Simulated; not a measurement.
## Computing U for Co in Co3Sn2S2

Wanted: U for Co in Co3Sn2S2 without fitting to experiment.

Calculated with an electronic-structure code; functionals named at each step; plane waves, collinear spin, no spin–orbit coupling.

**1. The structure**

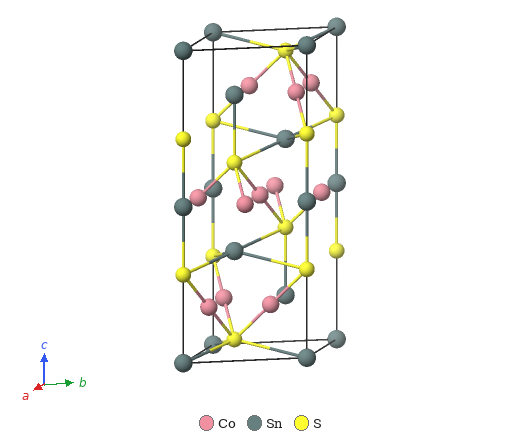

The starting structure, seen slightly off an axis (cobalt pink, tin teal, sulfur yellow). This picture shows the conventional cell, with its axes. Bonds to atoms that aren't drawn are left out. Some periodic images of atoms are drawn too.

Structure file:

```cif
data_structure
_symmetry_space_group_name_H-M 'R-3m:H'
_symmetry_Int_Tables_number 166
_cell_length_a 5.3574
_cell_length_b 5.3574
_cell_length_c 13.1274
_cell_angle_alpha 90.000
_cell_angle_beta 90.000
_cell_angle_gamma 120.000
_cell_volume 326.30
loop_
_atom_site_label
_atom_site_type_symbol
_atom_site_symmetry_multiplicity
_atom_site_Wyckoff_symbol
_atom_site_fract_x
_atom_site_fract_y
_atom_site_fract_z
_atom_site_occupancy
Co1 Co 9 d 0.16667 0.33333 0.83333 1
Sn1 Sn 3 b 0.66667 0.33333 0.83333 1
Sn2 Sn 3 a 0.00000 0.00000 0.00000 1
S1 S 6 c 0.33333 0.66667 0.94967 1
```

**2. The reference order**

The response depends on the magnetic state, so a state is chosen first.

2 starts were run under PBE; the lowest per atom is taken, and its run is shown. Energies are taken at zero occupation width. All starts end ferromagnetic.

input.yaml reads:

```yaml
crystal:
  lattice:
    - [2.678695, 1.546545279, 4.3758]
    - [-2.678695, 1.546545279, 4.3758]
    - [0.0, -3.093090559, 4.3758]
  atoms:
    - { symbol: Co, position: [0.0, 0.0, 0.5], spin: 2.0 }
    - { symbol: Co, position: [0.5, 0.0, 0.0], spin: 2.0 }
    - { symbol: Co, position: [0.0, 0.5, 0.0], spin: 2.0 }
    - { symbol: Sn, position: [0.5, 0.5, 0.5] }
    - { symbol: Sn, position: [0.0, 0.0, 0.0] }
    - { symbol: S, position: [0.283, 0.283, 0.283] }
    - { symbol: S, position: [0.717, 0.717, 0.717] }
magnetization:
  spin_polarized: true
kpoints:
  mp_grid: { grid: [9, 9, 9] }
hamiltonian:
  xc: pbe
scf:
  occupations: { method: fermi_dirac, width: 0.09 }
output:
  eigenvalues: true
```

On the command line:

```bash
> dft run input.yaml --threads 4 --pin off --max-ram 9216MiB --backend cpu --events-out ev --progress --plain --runs-dir out
```

Numbers of over 12 decimals in the logs are rounded to 6 here.

Log:

```text
Engine: dft, aarch64-unknown-linux-gnu
Pseudopotentials: kind: paw
Pseudopotential: Co, paw, valence charge 17, recommended cutoff 420 eV (normal), Co.paw
Pseudopotential: Sn, paw, valence charge 14, recommended cutoff 420 eV (normal), Sn.paw
Pseudopotential: S, paw, valence charge 6, recommended cutoff 420 eV (normal), S.paw
Functional definition: PBE
  parameter kappa = 0.804
  parameter beta = 0.066725
  exchange = pbe_x(kappa = kappa, mu = beta*pi^2/3)
  correlation = pbe_c(beta = beta)
Crystal: 7 atoms, lattice volume = 108.766 Å³
Basis set: ecut = 420 eV, 2109 PW (Γ)
Bands: 59, of which v1, the nominal top of the filled ones, is band 46 counted from 1 (45 counted from 0)
Symmetry: 12 space group operations
Space group: R-3m (ITA 166), of the structure as read, at distance tolerance 4.8e-5 Å
Magnetic group: BNS 166.97 (UNI 1327), of the structure as read, at distance tolerance 4.8e-5 Å
k-points: 85 of 729
Non-local potential: Co, projectors of the file, l = 0: 3, l = 1: 2, l = 2: 3, l = 3: 1
Non-local potential: Sn, projectors of the file, l = 0: 2, l = 1: 2, l = 2: 2, l = 3: 2
Non-local potential: S, projectors of the file, l = 0: 2, l = 1: 2, l = 2: 2
PAW form: soft (Blöchl's): semilocal exchange-correlation on the pseudo side does not see the compensation charge
PAW one-centre angular grid: Co, 590 points (default); XC on 64 Gauss nodes
PAW one-centre angular grid: Sn, 590 points (default); XC on 64 Gauss nodes
PAW one-centre angular grid: S, 110 points (default); XC on 64 Gauss nodes
[...]
SCF 1 converged in 13 iterations: F = -29233.423298 eV  dr2 = 1.23e-8
[...]
SCF converged after 13 iterations
Magnetization: 0.7931 μB (45.8965 up, 45.1035 down)
Absolute magnetization: 1.0205 μB (∫|ρ↑−ρ↓|, with the PAW one-centre terms)
Spin contamination: 0.0248 ħ² per cell (⟨S²⟩ above its minimum at these occupations)
Per-site moments (μB) at R_I (Å): [(0.282740, 0.896559), (0.282740, 0.896559), (0.282740, 0.896559), (-0.00450263, 1.104962), (-0.00839882, 1.105216), (0.00549856, 0.896559), (0.00549856, 0.896559)]
Free energy (F): -29233.423298 eV
Harris-Foulkes:  -29233.423298 eV  (|F-HF|=1.23e-8)
Internal energy: -29233.323220 eV  (E = F + TS)
E sigma→0 (E₀):  -29233.373259 eV
Entropy (-TS):   -0.100078 eV (-14.297 meV/atom)
Fermi energy:    14.104861 eV
--- Per-component energies (eV) ---
  E_band       = -962.838133
  E_kinetic    = 1959.105237
  E_local      = -13397.127384  (includes V_loc(G=0)·N_el)
  E_nonlocal   = 1367.917368
  E_hartree    = 6149.770449
  E_xc         = -1437.970896
  E_vxc        = -985.494803  (∫ρ·V_xc dr)
  E_paw        = -14030.771586  (= ΣΔE_a)
  E_vpaw       = -2206.794270  (= ΣTr[D̂ρ^β])
  E_aug_tail   = 0.000308  (compensation charges beyond the density's cutoff)
  E_ewald      = -9844.246716
  E_smearing   = -0.100078  (= −TS)
  E_closure    = 0.000000  (closes the sum)
  Σ components = -29233.423298   (vs F -29233.423298, Δ=0.00e0)
--- Band table (eV; the first three rows and the last of 170) ---
  k-point 0 ↑: bands = [... 42 lower, 13.1193, 13.2096, 13.2096, 13.8195, 14.1212, 14.1212, 14.2678, 14.7782, ... 9 higher]
  k-point 1 ↑: bands = [... 42 lower, 13.1158, 13.2357, 13.2427, 13.8588, 14.1378, 14.1706, 14.5316, 14.8629, ... 9 higher]
  k-point 2 ↑: bands = [... 42 lower, 13.0953, 13.2434, 13.3117, 14.0111, 14.0905, 14.3407, 14.9875, 15.3726, ... 9 higher]
  k-point 84 ↓: bands = [... 42 lower, 13.2686, 13.6187, 13.7524, 14.4662, 14.7445, 14.7694, 16.1277, 16.6291, ... 9 higher]
```

The job ended after 22 s (4 threads of Arm Neoverse V2, shared host; peak memory 0.99 GiB).

Reading the cycles: dr2 is the Hartree energy of the density residual (eV), the measure of convergence; HF is the Harris–Foulkes estimate of the energy, which meets the free energy F at convergence.

```tsv
start	atoms	final state	energy (meV an atom)
parallel +++	7	ferromagnetic	0.0
uncompensated ++−	7	ferromagnetic	0.0
```

Spin moment in the sphere by atom:

```tsv
atom	spin moment in the sphere (μB)
Co1	0.283
Co2	0.283
Co3	0.283
Sn4	-0.005
Sn5	-0.008
S6	0.005
S7	0.005
```

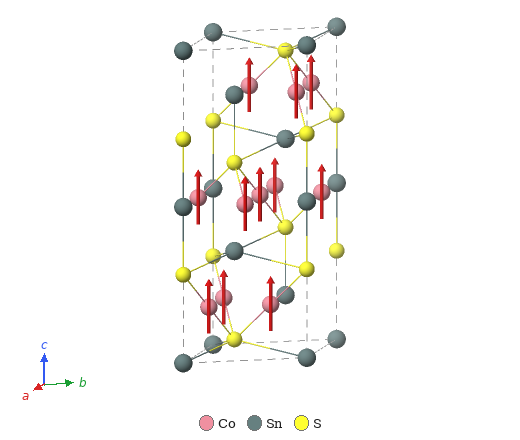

Spin moment in the sphere as arrows, the longest 0.283 μB. Up and down stand for the sign. Arrows give size and sign along the axis of quantisation, drawn up and down the page. Bonds to atoms that aren't drawn are left out. Some periodic images of atoms are drawn too.

Spin density of the uncompensated ++− start:

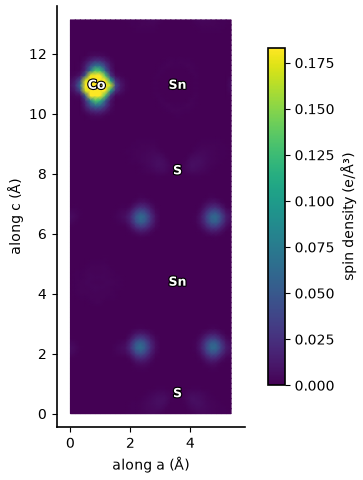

Spin density in the ac plane of the conventional cell at fractional y = 0.333, with atoms of Co and Sn and S within 0.2 Å of it.

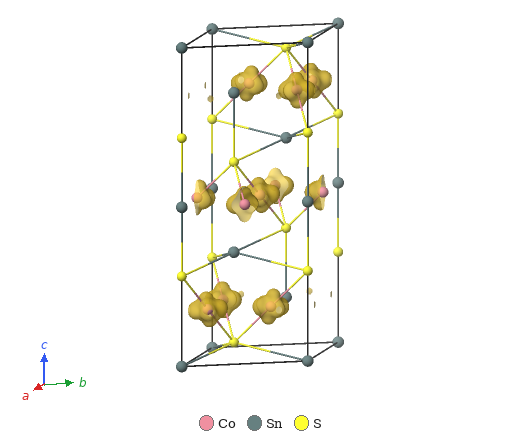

Surface of spin density = 0.053 e/Å³, which holds about 70 % of the integral of its size. Bonds to atoms that aren't drawn are left out.

**3. PBE**

A run without U, to see what the plain functional makes of this start.

input.yaml reads:

```yaml
crystal:
  lattice:
    - [2.678695, 1.546545279, 4.3758]
    - [-2.678695, 1.546545279, 4.3758]
    - [0.0, -3.093090559, 4.3758]
  atoms:
    - { symbol: Co, position: [0.0, 0.0, 0.5], spin: 0.5 }
    - { symbol: Co, position: [0.5, 0.0, 0.0], spin: 0.5 }
    - { symbol: Co, position: [0.0, 0.5, 0.0], spin: 0.5 }
    - { symbol: Sn, position: [0.5, 0.5, 0.5] }
    - { symbol: Sn, position: [0.0, 0.0, 0.0] }
    - { symbol: S, position: [0.283, 0.283, 0.283] }
    - { symbol: S, position: [0.717, 0.717, 0.717] }
magnetization:
  spin_polarized: true
kpoints:
  mp_grid: { grid: [9, 9, 9] }
hamiltonian:
  xc: pbe
scf:
  occupations: { method: fermi_dirac, width: 0.1 }
output:
  eigenvalues: true
```

Log:

```text
[...]
Crystal: 7 atoms, lattice volume = 108.766 Å³
Basis set: ecut = 420 eV, 2109 PW (Γ)
Bands: 56, of which v1, the nominal top of the filled ones, is band 46 counted from 1 (45 counted from 0)
Symmetry: 12 space group operations
[...]
k-points: 85 of 729
[...]
Starting moments: Σ|m| = 1.5 μB on 3 of 7 sites
[...]
SCF iter   1: F=—  HF=-29226.372976 eV  |F-HF|=—  |Δ(HF+E_count)|=         —  Δρ=5.66e-2 (↑3.27e-2 ↓5.66e-2)  dr2=1.18e1  dr2_m=2.37e-1  M=0.714 μB ∫|m|=0.882 μB  β_m=0.30  ethr=3.10e-3  ⟨swp⟩=6.7  Hψ=36556  notcnv=0  defer=45
[...]
SCF iter  14: F=-29233.435355 eV  HF=-29233.435355 eV  |F-HF|=8.11e-8  |Δ(HF+E_count)|=   3.18e-9  Δρ=5.42e-6 (↑5.06e-6 ↓5.42e-6)  dr2=9.03e-8  dr2_m=5.18e-11  M=0.716 μB ∫|m|=0.923 μB  ethr=5.48e-11  ⟨swp⟩=8.3  Hψ=27718  notcnv=0
SCF 1 converged in 14 iterations: F = -29233.435355 eV  dr2 = 9.03e-8
[...]
SCF converged after 14 iterations
Magnetization: 0.7159 μB (45.8580 up, 45.1420 down)
Absolute magnetization: 0.9209 μB (∫|ρ↑−ρ↓|, with the PAW one-centre terms)
[...]
Per-site moments (μB) at R_I (Å): [(0.255375, 0.896559), (0.255375, 0.896559), (0.255375, 0.896559), (-0.00419443, 1.104962), (-0.00756576, 1.105216), (0.00490577, 0.896559), (0.00490577, 0.896559)]
Free energy (F): -29233.435355 eV
[...]
Internal energy: -29233.305250 eV  (E = F + TS)
E sigma→0 (E₀):  -29233.370303 eV
Entropy (-TS):   -0.130105 eV (-18.586 meV/atom)
Fermi energy:    14.104665 eV
[...]
--- Band table (eV; the first three rows and the last of 170) ---
  k-point 0 ↑: bands = [... 42 lower, 13.1286, 13.2180, 13.2180, 13.8440, 14.1372, 14.1372, 14.2788, 14.7850, ... 6 higher]
  k-point 1 ↑: bands = [... 42 lower, 13.1249, 13.2440, 13.2505, 13.8824, 14.1525, 14.1865, 14.5415, 14.8694, ... 6 higher]
  k-point 2 ↑: bands = [... 42 lower, 13.1041, 13.2529, 13.3186, 14.0316, 14.1044, 14.3558, 14.9933, 15.3791, ... 6 higher]
  k-point 84 ↓: bands = [... 42 lower, 13.2601, 13.6135, 13.7448, 14.4439, 14.7261, 14.7508, 16.1227, 16.6280, ... 6 higher]
```

Wall time 22 s (4 threads); peak memory 0.95 GiB.

Numbers from this step:

| Quantity | Value |
| --- | --- |
| magnetization | 0.716 μB |
| final state | ferromagnetic |
| largest moment | 0.255 μB |

**4. PBE, one cell**

The cheapest recipe shifts the site in the one cell.

input.yaml, as its differences from that of step 3:

```diff
@@ -16,5 +16,6 @@
 kpoints:
-  mp_grid: { grid: [9, 9, 9] }
+  mp_grid: { grid: [6, 6, 6] }
 hamiltonian:
   xc: pbe
+  hubbard: { sites: [{ species: Co, l: d, u_eff: linear-response }] }
 scf:
```

Log:

```text
Co: projections on atomic orbitals take those of the free atom [Ne] 3s2 3p6 3d7 4s2, of charge +0.00 (hamiltonian.pseudopotentials.projection_atoms); the dataset's partial waves leave at most 1.4e-6 of an orbital's norm unspanned inside its sphere
Sn: projections on atomic orbitals take those of the free atom [Kr] 4d10 5s2 5p2, of charge +0.00 (hamiltonian.pseudopotentials.projection_atoms); the dataset's partial waves leave at most 5.0e-6 of an orbital's norm unspanned inside its sphere
S: projections on atomic orbitals take those of the free atom [Ne] 3s2 3p4, of charge +0.00 (hamiltonian.pseudopotentials.projection_atoms); the dataset's partial waves leave at most 1.6e-7 of an orbital's norm unspanned inside its sphere
[...]
davidson cushion auto → off  (block headroom 9 ≥ Hubbard manifold empty extent 5; pin scf.eigensolver.cushion to override)
LR-U cycle 1: input U_eff = [0.000, 0.000, 0.000] eV
Crystal: 7 atoms, lattice volume = 108.766 Å³
Basis set: ecut = 420 eV, 2109 PW (Γ)
Bands: 56, of which v1, the nominal top of the filled ones, is band 46 counted from 1 (45 counted from 0)
Symmetry: 12 space group operations
[...]
k-points: 32 of 216
[...]
Starting moments: Σ|m| = 1.5 μB on 3 of 7 sites
[...]
SCF iter   1: F=—  HF=-29244.437833 eV  |F-HF|=—  |Δ(HF+E_count)|=         —  Δρ=1.70e-1 (↑1.19e-1 ↓1.70e-1)  dr2=9.53e1  dr2_m=6.96e-1  M=0.346 μB ∫|m|=0.413 μB  β_m=0.30  ethr=1.00e-1  ⟨swp⟩=5.2  Hψ=9947  notcnv=0
[...]
SCF iter   6: F=—  HF=-29233.419343 eV  |F-HF|=—  |Δ(HF+E_count)|=   6.59e-2  Δρ=4.25e-3 (↑3.95e-3 ↓4.25e-3)  dr2=3.73e-2  dr2_m=4.92e-4  M=0.632 μB ∫|m|=0.820 μB  β_m=0.30  ethr=3.67e-4  ⟨swp⟩=3.3  Hψ=7474  notcnv=0  defer=11
[...]
spin-set hold released at iteration 6 (site moments contracting): the magnetisation degrees of freedom join the quasi-Newton model from the next iteration; the mixer history was flushed
SCF iter   7: F=—  HF=-29233.426428 eV  |F-HF|=—  |Δ(HF+E_count)|=   7.08e-3  Δρ=2.61e-3 (↑2.45e-3 ↓2.61e-3)  dr2=1.74e-2  dr2_m=2.99e-4  M=0.638 μB ∫|m|=0.824 μB  β_m=0.59  ethr=4.10e-5  ⟨swp⟩=3.3  Hψ=8354  notcnv=0  defer=7
[...]
SCF iter  21: F=-29233.435074 eV  HF=-29233.435074 eV  |F-HF|=0.00e0  |Δ(HF+E_count)|=  7.28e-12  Δρ=5.42e-8 (↑5.42e-8 ↓4.25e-8)  dr2=6.93e-12  dr2_m=2.42e-13  M=0.722 μB ∫|m|=0.930 μB  ethr=1.90e-12 (applied; sched 1.00e-12)  ⟨swp⟩=2.0  Hψ=6637  notcnv=0
SCF 1 converged in 21 iterations: F = -29233.435074 eV  dr2 = 6.93e-12
[...]
Symmetry: 4 space group operations
k-points: 68 of 216
[...]
Starting moments: Σ|m| = 1.5 μB on 3 of 7 sites; this step starts from the density that it was given
[...]
eigensolver tolerance schedule calibrated: the retry pair's looser diagonalisation under-reported the residual by θ = 0.47 (0.20/decade); ethr = c·dr2/N_el runs at the constant in force after the calibration composes with the one it found (an armed cap, an earlier calibration), c = 2.4e-2
[...]
SCF 2 converged in 16 iterations: F = -29233.334916 eV  dr2 = 1.33e-12
[...]
LR-U cycle 1: largest |computed − input| of the U and V asked for = 7.3828 eV
LR-U result after 1 cycle(s), on one cell, whose images are shifted too, at d_alpha = 0.0125 eV:
  orbit [0, 1, 2]: n₀ = 8.0134, χ₀ = -0.9187 eV⁻¹, χ = -0.1169 eV⁻¹, U = 7.383 eV (written back: yes)
Signs of the perturbation — each orbit's converged response is one sign's alone; on orbit [0, 1, 2], the minus sign is not solved: the plus sign's trace and free energy read its response alike
[...]
SCF 3 converged in 45 iterations: F = -29219.347487 eV  dr2 = 1.57e-9
[...]
Following the negative reading down, search 1: the free energy F (with its fill's electron-count term) along its direction. At the converged state itself: F - F(close) = -2.183e-11 eV
  point 1 (+, 4.0e-4 eV away): F - F(close) = -8.655e-5 eV
  point 2 (+, 1.6e-3 eV away): F - F(close) = -3.551e-4 eV
  point 3 (+, 6.4e-3 eV away): F - F(close) = -1.467e-3 eV
  point 4 (+, 2.6e-2 eV away): F - F(close) = -6.185e-3 eV
  point 5 (+, 1.0e-1 eV away): F - F(close) = -2.658e-2 eV
  point 6 (+, 4.1e-1 eV away): F - F(close) = -1.081e-1 eV
  point 7 (+, 1.6e0 eV away): F - F(close) = -3.483e-1 eV
  point 8 (+, 6.6e0 eV away): F - F(close) = -7.011e-1 eV
  point 9 (+, 2.6e1 eV away): F - F(close) = -6.133e-1 eV
  point 10 (-, 4.1e-1 eV away): F - F(close) = -5.619e-2 eV
  point 11 (-, 1.6e0 eV away): F - F(close) = -1.620e-1 eV
  point 12 (-, 6.6e0 eV away): F - F(close) = -4.264e-1 eV
  point 13 (-, 2.6e1 eV away): F - F(close) = -1.989e-1 eV
[...]
SCF 4 converged in 23 iterations: F = -29221.229583 eV  dr2 = 1.35e-8
[...]
The result is that of the SCF that stage 1 started: 1.9 eV lower in free energy than the state whose close was followed first; 45 iterations were spent on what was left
Symmetry: 6 space group operations
k-points: 40 of 216
[...]
SCF 5 converged in 9 iterations: F = -29221.720757 eV  dr2 = 1.39e-8
[...]
SCF 6 converged in 2 iterations: F = -29221.720757 eV  dr2 = 2.85e-9
Symmetry: 2 space group operations
k-points: 112 of 216
[...]
this SCF's setup event announced max_iter 4: a cap that the engine derives, which gives way to 114 iterations because this look along open shells stands lower than the state that it set out from. From here on the SCF can send more iterations than it announced.
[...]
SCF 7 converged in 8 iterations: F = -29221.744769 eV  dr2 = 1.92e-8
[...]
SCF 8 converged in 2 iterations: F = -29221.744769 eV  dr2 = 5.55e-9
SCF converged after 2 iterations
Stability not told: the SCF's own minimisation came to no verdict on its close; the lowest value that the minimisation read is 2.4e-2 (residual 1.1e-2): no lower mode is shown, and none is ruled out
Magnetization: 3.9024 μB (47.4512 up, 43.5488 down)
Absolute magnetization: 5.6933 μB (∫|ρ↑−ρ↓|, with the PAW one-centre terms)
[...]
Per-site moments (μB) at R_I (Å): [(1.514193, 0.896559), (1.518558, 0.896559), (1.514155, 0.896559), (-0.128030, 1.104962), (-0.021516, 1.105216), (-0.146980, 0.896559), (-0.146980, 0.896559)]
Free energy (F): -29221.744769 eV
[...]
Internal energy: -29221.696878 eV  (E = F + TS)
E sigma→0 (E₀):  -29221.720824 eV
Entropy (-TS):   -0.047891 eV (-6.842 meV/atom)
Fermi energy:    13.977217 eV
[...]
--- Band table (eV; the first three rows and the last of 224) ---
  k-point 0 ↑: bands = [... 42 lower, 10.6015, 11.1684, 11.4526, 11.5203, 11.8545, 12.2417, 12.2643, 13.2434, ... 6 higher]
  k-point 1 ↑: bands = [... 42 lower, 10.4780, 10.8962, 11.4071, 11.7560, 12.1419, 12.7302, 13.5679, 13.9905, ... 6 higher]
  k-point 2 ↑: bands = [... 42 lower, 10.6249, 11.0286, 12.0105, 12.2507, 12.5674, 13.8668, 14.0987, 15.9212, ... 6 higher]
  k-point 111 ↓: bands = [... 42 lower, 13.6308, 13.6527, 15.6495, 15.8443, 16.7557, 17.5521, 17.6847, 18.5259, ... 6 higher]
Occupation matrices written to <dir>
```

The job ended after 6.7 min (4 threads; peak memory 4.2 GiB).

The response of each shell:

```tsv
site	electrons	χ₀ (1/eV)	χ (1/eV)	U (eV)
Co1 and 2 alike	8.013	-0.9187	-0.1169	7.38
```

For Co1 the on-site elements alone give 1/χ₀ − 1/χ = 7.47 eV, the inverses of the full matrices 7.23 eV, and the program reports 7.38 eV, after an interpolation towards a dense mesh that it makes on unshifted meshes and on single cells of several shells. The state, moments and gap printed next belong to the closing SCF at this U.

Read from the output:

```yaml
magnetization: 3.902 μB
final_state: ferromagnetic
largest_moment: 1.519 μB
```

U on Co is 7.38 eV. All images of the site are shifted together here, so the value is not converged.

The run warns that the state on which the response was measured is in doubt.

(Continued in part 2 of 2.)

[Logs and program files are shortened in this print: banners, set-up blocks, solver, clock and traceback lines can be left out without a mark of their own.]

[Logs are printed without paths, hosts, clocks, repeated set-up lines and the standing remarks that a program may print on its own settings, such as how far it seeks lower states.]

[Hosts, paths, dates, database ids (printed as entryN), source tags and the programs' standing remarks are cut or masked in the printed files.]

[Where a cell is said to come from a database of computed structures, the database is the Materials Project.]
